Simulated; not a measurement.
## Molecular dynamics, with input and output: C₃H₁₀OTi (part 1 of 4)

System: C₃H₁₀OTi, SMILES [CH3][Ti]([CH3])([CH3])[OH].
Method: RKS r2SCAN-rvv10/def2-SVP.

The geometry comes from this level: PBE0-D4/def2-TZVP. Figures and captions count atoms from 1; the log counts them from 0 in places.

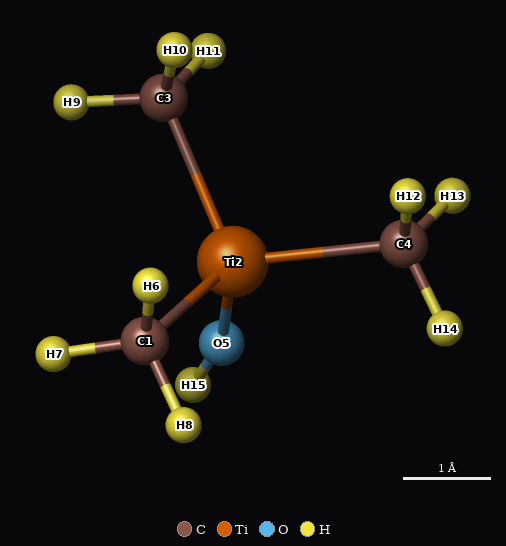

The structure as given in the input (ball-and-stick view, seen at a tilt; atoms are numbered from 1 in the order of the input). Sticks mark near contacts. Bond lengths as drawn: C–H 1.09 to 1.10 Å, C–Ti 2.07 Å, H–O 0.95 Å and O–Ti 1.77 Å.

**The input**
```yaml
crystal:
  periodic: [false, false, false]
  atoms:
    - {symbol: C, position_ang: [-1.829934, 0.642469, 0.233595]}
    - {symbol: Ti, position_ang: [0.173921, 0.303712, -0.144377]}
    - {symbol: C, position_ang: [1.046864, -0.327263, 1.619938]}
    - {symbol: C, position_ang: [0.315451, -1.236978, -1.514146]}
    - {symbol: O, position_ang: [0.966890, 1.761212, -0.762065]}
    - {symbol: H, position_ang: [-2.265490, -0.269494, 0.659697]}
    - {symbol: H, position_ang: [-1.969267, 1.462862, 0.945017]}
    - {symbol: H, position_ang: [-2.363269, 0.886247, -0.691354]}
    - {symbol: H, position_ang: [0.943341, 0.431214, 2.403003]}
    - {symbol: H, position_ang: [0.545267, -1.244485, 1.951591]}
    - {symbol: H, position_ang: [2.111274, -0.540655, 1.477652]}
    - {symbol: H, position_ang: [-0.216200, -2.112353, -1.122513]}
    - {symbol: H, position_ang: [1.363037, -1.507322, -1.683742]}
    - {symbol: H, position_ang: [-0.130715, -0.951855, -2.472411]}
    - {symbol: H, position_ang: [1.287029, 2.651989, -0.870387]}
basis:
  gaussian: {orbitals: def2-SVP}
hamiltonian: {xc: {name: r2SCAN}, dispersion: rvv10}
md: {timestep: 2 fs, n_steps: 50, ensemble: nvt_nose_hoover, temperature: 300, initial_velocities: maxwell_boltzmann, seed: 20}
```

Machine: 4 threads of Arm Neoverse V1, 23 GiB of memory available, shared host.

Launched with:
```bash
dft run in.yaml --threads 4 --pin off --events-out ev --progress --plain --max-ram 11315MiB
```

**What the program printed**
```
Functional definition: r2SCAN+rVV10
  name "r2SCAN+rVV10"
  cite "Furness, Kaplan, Ning, Perdew & Sun, J. Phys. Chem. Lett. 11, 8208 (2020) doi:10.1021/acs.jpclett.0c02405"
  cite "Furness, Kaplan, Ning, Perdew & Sun, J. Phys. Chem. Lett. 11, 9248 (2020) doi:10.1021/acs.jpclett.0c03077"
  cite "Vydrov & Van Voorhis, J. Chem. Phys. 133, 244103 (2010) doi:10.1063/1.3521275"
  cite "Sabatini, Gorni & de Gironcoli, Phys. Rev. B 87, 041108(R) (2013) doi:10.1103/PhysRevB.87.041108"
  cite "Ning et al., Phys. Rev. B 106, 075422 (2022) doi:10.1103/PhysRevB.106.075422"
  parent "r2scan"
  parameter k0 = 0.174
  parameter k1 = 0.065
  parameter a1 = 4.9479
  exchange = r2scan_x(k0 = k0, k1 = k1, a1 = a1)
  correlation = r2scan_c + rvv10(11.95, 0.0093)
1577 factors; their error is unknown
mean field evaluation 1: about -28399.9961 eV, gradient 1.0e2 eV
mean field evaluation 2: about -28007.3909 eV, gradient 4.0e2 eV
mean field evaluation 4: about -28413.8948 eV, gradient 7.3e1 eV
mean field evaluation 8: about -28424.5555 eV, gradient 3.2e-1 eV
mean field evaluation 16: about -28424.5134 eV, gradient 1.0e-3 eV
mean field -28424.51337620 eV, -1044.5815997481 hartree, gradient 5.7e-5 eV, S^2 0.000000; 0 other end points of the search recorded, 0 dependent functions left out
the calculation of the forces begins
reference -28424.51339580 eV, -1044.5816004686 hartree; 29, 29 occupied and 108, 108 virtual orbitals, 1577 factors
md step     0: t =     0.00 fs  T =   300.0 K  F+E_penalty+E_count = -28424.51337620 eV  E_kin = 0.504114 eV  conserved = -28424.00926220 eV  (31 SCF iters)
these checks for a lower state are left out or cut short: starts, cluster_reference, orbital_swaps, neighbouring_geometries, increment
1577 factors; their error is unknown
mean field -28424.38416002 eV, -1044.5768511413 hartree, gradient 2.2e-5 eV, S^2 0.000000; 0 other end points of the search recorded, 0 dependent functions left out
the calculation of the forces begins
reference -28424.38417994 eV, -1044.5768518733 hartree; 29, 29 occupied and 108, 108 virtual orbitals, 1577 factors
md step     1: t =     2.00 fs  T =   246.6 K  F+E_penalty+E_count = -28424.38416002 eV  E_kin = 0.414352 eV  conserved = -28423.96981575 eV  (33 SCF iters)
[... from here on the SCF iterations and repeated set-up lines of each step are left out, up to the last step ...]
md step     2: t =     4.00 fs  T =   225.9 K  F+E_penalty+E_count = -28424.37480833 eV  E_kin = 0.379571 eV  conserved = -28423.99530354 eV  (33 SCF iters)
md step     3: t =     6.00 fs  T =   174.8 K  F+E_penalty+E_count = -28424.27406909 eV  E_kin = 0.293757 eV  conserved = -28423.98049539 eV  (34 SCF iters)
md step     4: t =     8.00 fs  T =   154.9 K  F+E_penalty+E_count = -28424.23377456 eV  E_kin = 0.260208 eV  conserved = -28423.97393750 eV  (34 SCF iters)
md step     5: t =    10.00 fs  T =   193.0 K  F+E_penalty+E_count = -28424.32726398 eV  E_kin = 0.324278 eV  conserved = -28424.00366622 eV  (35 SCF iters)
md step     6: t =    12.00 fs  T =   168.1 K  F+E_penalty+E_count = -28424.25191010 eV  E_kin = 0.282427 eV  conserved = -28423.97057394 eV  (35 SCF iters)
md step     7: t =    14.00 fs  T =   170.9 K  F+E_penalty+E_count = -28424.28488945 eV  E_kin = 0.287093 eV  conserved = -28423.99937298 eV  (33 SCF iters)
md step     8: t =    16.00 fs  T =   124.3 K  F+E_penalty+E_count = -28424.18699171 eV  E_kin = 0.208891 eV  conserved = -28423.98018775 eV  (34 SCF iters)
md step     9: t =    18.00 fs  T =    97.5 K  F+E_penalty+E_count = -28424.13891584 eV  E_kin = 0.163776 eV  conserved = -28423.97769712 eV  (35 SCF iters)
md step    10: t =    20.00 fs  T =   135.0 K  F+E_penalty+E_count = -28424.21992788 eV  E_kin = 0.226928 eV  conserved = -28423.99616014 eV  (35 SCF iters)
md step    11: t =    22.00 fs  T =   139.3 K  F+E_penalty+E_count = -28424.20762519 eV  E_kin = 0.234051 eV  conserved = -28423.97754925 eV  (34 SCF iters)
md step    12: t =    24.00 fs  T =   175.6 K  F+E_penalty+E_count = -28424.28269227 eV  E_kin = 0.295001 eV  conserved = -28423.99271875 eV  (34 SCF iters)
md step    13: t =    26.00 fs  T =   177.8 K  F+E_penalty+E_count = -28424.28680458 eV  E_kin = 0.298701 eV  conserved = -28423.99441514 eV  (33 SCF iters)
md step    14: t =    28.00 fs  T =   143.9 K  F+E_penalty+E_count = -28424.20542537 eV  E_kin = 0.241850 eV  conserved = -28423.97115153 eV  (34 SCF iters)
md step    15: t =    30.00 fs  T =   187.8 K  F+E_penalty+E_count = -28424.30785607 eV  E_kin = 0.315651 eV  conserved = -28424.00120510 eV  (34 SCF iters)
md step    16: t =    32.00 fs  T =   187.4 K  F+E_penalty+E_count = -28424.28019380 eV  E_kin = 0.314897 eV  conserved = -28423.97601235 eV  (34 SCF iters)
md step    17: t =    34.00 fs  T =   219.3 K  F+E_penalty+E_count = -28424.34796965 eV  E_kin = 0.368508 eV  conserved = -28423.99214610 eV  (32 SCF iters)
md step    18: t =    36.00 fs  T =   228.5 K  F+E_penalty+E_count = -28424.36338259 eV  E_kin = 0.384040 eV  conserved = -28423.99428989 eV  (34 SCF iters)
md step    19: t =    38.00 fs  T =   177.0 K  F+E_penalty+E_count = -28424.25756462 eV  E_kin = 0.297429 eV  conserved = -28423.97721146 eV  (33 SCF iters)
md step    20: t =    40.00 fs  T =   177.8 K  F+E_penalty+E_count = -28424.27338009 eV  E_kin = 0.298730 eV  conserved = -28423.99369241 eV  (33 SCF iters)
md step    21: t =    42.00 fs  T =   151.4 K  F+E_penalty+E_count = -28424.21706629 eV  E_kin = 0.254395 eV  conserved = -28423.98364028 eV  (33 SCF iters)
md step    22: t =    44.00 fs  T =   147.8 K  F+E_penalty+E_count = -28424.20564303 eV  E_kin = 0.248428 eV  conserved = -28423.98004373 eV  (32 SCF iters)
md step    23: t =    46.00 fs  T =   175.6 K  F+E_penalty+E_count = -28424.26527633 eV  E_kin = 0.295010 eV  conserved = -28423.99522517 eV  (33 SCF iters)
md step    24: t =    48.00 fs  T =   134.7 K  F+E_penalty+E_count = -28424.18323506 eV  E_kin = 0.226321 eV  conserved = -28423.98401460 eV  (33 SCF iters)
md step    25: t =    50.00 fs  T =   112.7 K  F+E_penalty+E_count = -28424.14388573 eV  E_kin = 0.189305 eV  conserved = -28423.98348836 eV  (34 SCF iters)
md step    26: t =    52.00 fs  T =    94.8 K  F+E_penalty+E_count = -28424.12326285 eV  E_kin = 0.159365 eV  conserved = -28423.99441554 eV  (34 SCF iters)
md step    27: t =    54.00 fs  T =    62.7 K  F+E_penalty+E_count = -28424.03823817 eV  E_kin = 0.105295 eV  conserved = -28423.96475830 eV  (34 SCF iters)
md step    28: t =    56.00 fs  T =   120.2 K  F+E_penalty+E_count = -28424.16658702 eV  E_kin = 0.201953 eV  conserved = -28423.99806443 eV  (33 SCF iters)
md step    29: t =    58.00 fs  T =   144.0 K  F+E_penalty+E_count = -28424.18793225 eV  E_kin = 0.242024 eV  conserved = -28423.98178297 eV  (34 SCF iters)
md step    30: t =    60.00 fs  T =   166.3 K  F+E_penalty+E_count = -28424.23028118 eV  E_kin = 0.279477 eV  conserved = -28423.98966367 eV  (34 SCF iters)
md step    31: t =    62.00 fs  T =   179.4 K  F+E_penalty+E_count = -28424.24620444 eV  E_kin = 0.301493 eV  conserved = -28423.98700475 eV  (33 SCF iters)
md step    32: t =    64.00 fs  T =   159.2 K  F+E_penalty+E_count = -28424.20686016 eV  E_kin = 0.267470 eV  conserved = -28423.98514056 eV  (33 SCF iters)
md step    33: t =    66.00 fs  T =   151.2 K  F+E_penalty+E_count = -28424.18418472 eV  E_kin = 0.254072 eV  conserved = -28423.97912875 eV  (33 SCF iters)
md step    34: t =    68.00 fs  T =   173.7 K  F+E_penalty+E_count = -28424.22629469 eV  E_kin = 0.291899 eV  conserved = -28423.98693071 eV  (34 SCF iters)
md step    35: t =    70.00 fs  T =   190.8 K  F+E_penalty+E_count = -28424.24971959 eV  E_kin = 0.320607 eV  conserved = -28423.98568648 eV  (34 SCF iters)
md step    36: t =    72.00 fs  T =   206.1 K  F+E_penalty+E_count = -28424.26763139 eV  E_kin = 0.346387 eV  conserved = -28423.98229547 eV  (33 SCF iters)
md step    37: t =    74.00 fs  T =   207.5 K  F+E_penalty+E_count = -28424.27695611 eV  E_kin = 0.348754 eV  conserved = -28423.99397966 eV  (35 SCF iters)
md step    38: t =    76.00 fs  T =   167.8 K  F+E_penalty+E_count = -28424.18475753 eV  E_kin = 0.282032 eV  conserved = -28423.97284448 eV  (33 SCF iters)
md step    39: t =    78.00 fs  T =   155.0 K  F+E_penalty+E_count = -28424.17463271 eV  E_kin = 0.260382 eV  conserved = -28423.98816222 eV  (33 SCF iters)
md step    40: t =    80.00 fs  T =   149.8 K  F+E_penalty+E_count = -28424.15307969 eV  E_kin = 0.251767 eV  conserved = -28423.97886586 eV  (35 SCF iters)
md step    41: t =    82.00 fs  T =   164.3 K  F+E_penalty+E_count = -28424.17808925 eV  E_kin = 0.276042 eV  conserved = -28423.98341166 eV  (34 SCF iters)
md step    42: t =    84.00 fs  T =   191.5 K  F+E_penalty+E_count = -28424.22221215 eV  E_kin = 0.321759 eV  conserved = -28423.98617985 eV  (33 SCF iters)
md step    43: t =    86.00 fs  T =   180.9 K  F+E_penalty+E_count = -28424.19793771 eV  E_kin = 0.304024 eV  conserved = -28423.98422959 eV  (34 SCF iters)
md step    44: t =    88.00 fs  T =   157.1 K  F+E_penalty+E_count = -28424.14393728 eV  E_kin = 0.264033 eV  conserved = -28423.97440349 eV  (34 SCF iters)
md step    45: t =    90.00 fs  T =   177.7 K  F+E_penalty+E_count = -28424.18902714 eV  E_kin = 0.298625 eV  conserved = -28423.98906403 eV  (34 SCF iters)
md step    46: t =    92.00 fs  T =   185.1 K  F+E_penalty+E_count = -28424.17955525 eV  E_kin = 0.311107 eV  conserved = -28423.97162416 eV  (35 SCF iters)
md step    47: t =    94.00 fs  T =   236.0 K  F+E_penalty+E_count = -28424.27585967 eV  E_kin = 0.396520 eV  conserved = -28423.98772745 eV  (34 SCF iters)
md step    48: t =    96.00 fs  T =   247.4 K  F+E_penalty+E_count = -28424.28499396 eV  E_kin = 0.415786 eV  conserved = -28423.98350246 eV  (34 SCF iters)
md step    49: t =    98.00 fs  T =   216.4 K  F+E_penalty+E_count = -28424.21992140 eV  E_kin = 0.363639 eV  conserved = -28423.97614913 eV  (34 SCF iters)
these checks for a lower state are left out or cut short: starts, cluster_reference, orbital_swaps, neighbouring_geometries, increment
1577 factors; their error is unknown
mean field evaluation 416: about -28424.2071 eV, gradient 2.1e-5 eV
mean field -28424.20705147 eV, -1044.5703425219 hartree, gradient 2.1e-5 eV, S^2 0.000000; 0 other end points of the search recorded, 0 dependent functions left out
the calculation of the forces begins
reference -28424.20707266 eV, -1044.5703433006 hartree; 29, 29 occupied and 108, 108 virtual orbitals, 1577 factors
1577 factors; their error is unknown
mean field -28424.20705147 eV, -1044.5703425219 hartree, gradient 2.1e-5 eV, S^2 0.000000; 1 other end points of the search recorded, 0 dependent functions left out
the calculation of the forces begins
reference -28424.20707266 eV, -1044.5703433006 hartree; 29, 29 occupied and 108, 108 virtual orbitals, 1577 factors
md step    50: t =   100.00 fs  T =   206.7 K  F+E_penalty+E_count = -28424.20705147 eV  E_kin = 0.347255 eV  conserved = -28423.98466886 eV  (35 SCF iters)
```

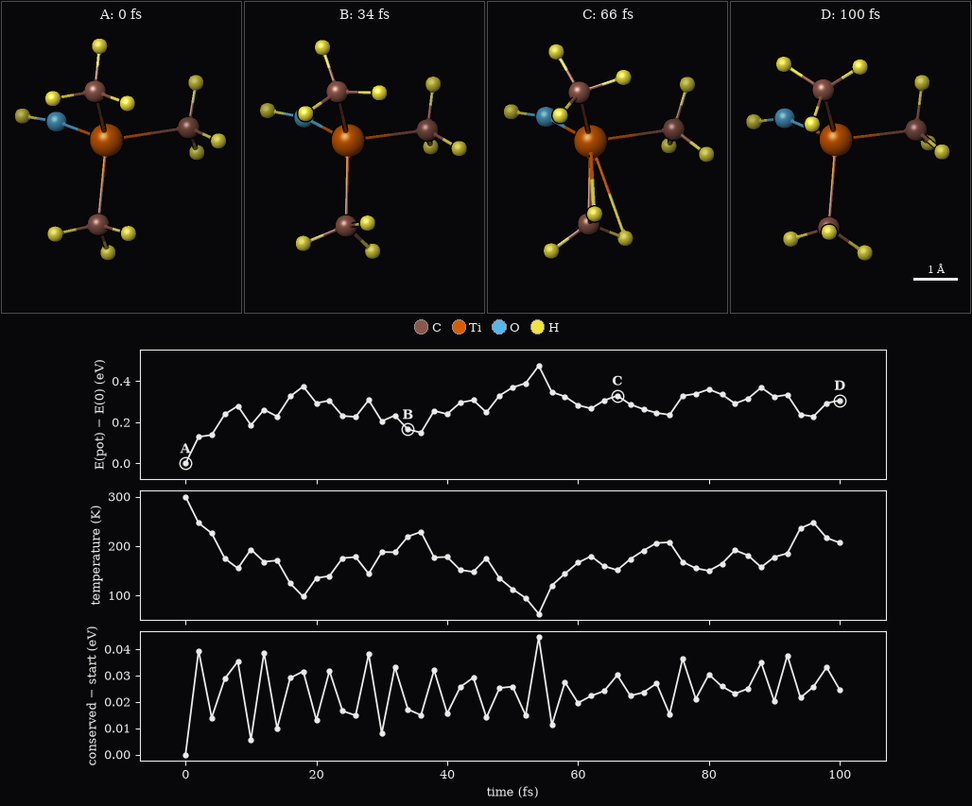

Frames of the molecular dynamics (ball-and-stick, seen at a tilt) above the curves, on which the letters mark them. The trajectory kept here has 51 frames over 100 fs. The temperature starts at 300 K, ranges from 63 to 300 K and averages 169 K over the second half. The potential energy ends 0.306 eV above its first value. The conserved quantity stays within 0.045 eV. After an unweighted best fit of the last frame on the first, the root-mean-square displacement is 0.59 Å, and H9 has moved furthest (1.03 Å).

```
Total energy: -28424.20707266 eV, -1044.5703433006 hartree
Atom 0 at    -1.904603     0.639019     0.261577 Å, force     0.886631    -1.011277     0.057161 eV/Å
Atom 1 at     0.181714     0.293335    -0.155607 Å, force    -0.750551     0.468011     0.411588 eV/Å
Atom 2 at     1.107917    -0.328990     1.569986 Å, force    -1.004340     0.347329     1.089638 eV/Å
Atom 3 at     0.227083    -1.182108    -1.526618 Å, force     0.569477    -0.571634    -0.411664 eV/Å
Atom 4 at     1.047436     1.739139    -0.706611 Å, force    -0.297787    -1.077720     0.204802 eV/Å
Atom 5 at    -2.186156     0.210542     1.275652 Å, force     0.169225     0.989576    -0.803800 eV/Å
Atom 6 at    -1.931987     1.723220     0.076946 Å, force    -0.400932     0.207820     0.644927 eV/Å
Atom 7 at    -2.541846     0.155038    -0.499919 Å, force     0.085217    -0.030677    -0.043615 eV/Å
Atom 8 at     0.239139    -0.231791     2.313182 Å, force     0.641976    -0.092380    -0.710670 eV/Å
Atom 9 at     1.435420    -1.378913     1.642662 Å, force     0.305771     0.096392    -0.068782 eV/Å
Atom 10 at     1.851433     0.418612     1.920416 Å, force     0.090168    -0.454895    -0.194087 eV/Å
Atom 11 at    -0.492351    -1.930446    -1.111707 Å, force     0.211696     0.165952    -0.276614 eV/Å
Atom 12 at     1.276850    -1.575253    -1.396959 Å, force    -0.572916     0.096831    -0.114434 eV/Å
Atom 13 at     0.050238    -0.975526    -2.607693 Å, force    -0.038179    -0.122255     0.490702 eV/Å
Atom 14 at     1.170968     2.641672    -0.952513 Å, force     0.104543     0.988926    -0.275154 eV/Å
Dipole moment:     0.068093     0.224529    -0.089175 e Å
```

**Trajectory as extended XYZ (Å, eV, eV/Å), 51 frames, from step=0 to step=50**
```
15
Properties=species:S:1:pos:R:3:forces:R:3 step=0 time_fs=0.0 energy=-28424.51338 temperature=300.0
C    -1.8299    0.6425    0.2336    0.2817  -0.0219  -0.0579
Ti    0.1739    0.3037   -0.1444    0.0884   0.1607  -0.0722
C     1.0469   -0.3273    1.6199   -0.1059   0.1071  -0.2441
C     0.3155   -1.2370   -1.5141   -0.0113   0.2179   0.1746
O     0.9669    1.7612   -0.7621   -0.2685  -0.6573   0.1343
H    -2.2655   -0.2695    0.6597   -0.0923  -0.2816   0.1207
H    -1.9693    1.4629    0.9450   -0.0262   0.2511   0.2141
H    -2.3633    0.8862   -0.6914   -0.1444   0.0725  -0.2860
H     0.9433    0.4312    2.4030   -0.0373   0.2390   0.2230
H     0.5453   -1.2445    1.9516   -0.1682  -0.2643   0.0652
H     2.1113   -0.5407    1.4777    0.3188  -0.0588  -0.0587
H    -0.2162   -2.1124   -1.1225   -0.1645  -0.2352   0.1467
H     1.3630   -1.5073   -1.6837    0.3186  -0.0640  -0.0396
H    -0.1307   -0.9519   -2.4724   -0.1353   0.1041  -0.2810
H     1.2870    2.6520   -0.8704    0.1464   0.4308  -0.0392
15
Properties=species:S:1:pos:R:3:forces:R:3 step=1 time_fs=2.0 energy=-28424.38416 temperature=246.6
C    -1.8480    0.6271    0.2461    1.2534   1.5942  -1.3792
Ti    0.1724    0.3067   -0.1427    0.1486   0.2029  -0.1636
C     1.0530   -0.3318    1.6305   -0.3805  -0.9592  -0.2306
C     0.3155   -1.2272   -1.5264   -0.7545   0.2437   0.3477
O     0.9792    1.7593   -0.7740   -0.6481  -1.4635   0.3157
H    -2.2568   -0.2596    0.6273   -0.8811  -1.6486   1.0907
H    -1.9351    1.5042    0.8931   -0.1793   0.0555   0.4408
H    -2.3623    0.8641   -0.6984   -0.0123   0.0275  -0.1673
H     0.9268    0.4182    2.4082   -0.1549   0.4284   0.4321
H     0.5208   -1.2841    1.9661    0.6119   0.7971  -0.3377
H     2.1413   -0.4967    1.5096   -0.1453  -0.1965  -0.0188
H    -0.2328   -2.0810   -1.0889   -0.0424  -0.0612  -0.0007
H     1.3465   -1.5108   -1.6680    0.8850  -0.2309  -0.0985
H    -0.1216   -0.9793   -2.5030   -0.1005   0.0824  -0.1200
H     1.2971    2.6394   -0.8679    0.4001   1.1283  -0.1106
```

Cost: the run behind this (15 atoms in its input) took 6.8 min of wall time on 4 threads of Arm Neoverse V1. The machine was shared, and the program was a development build.
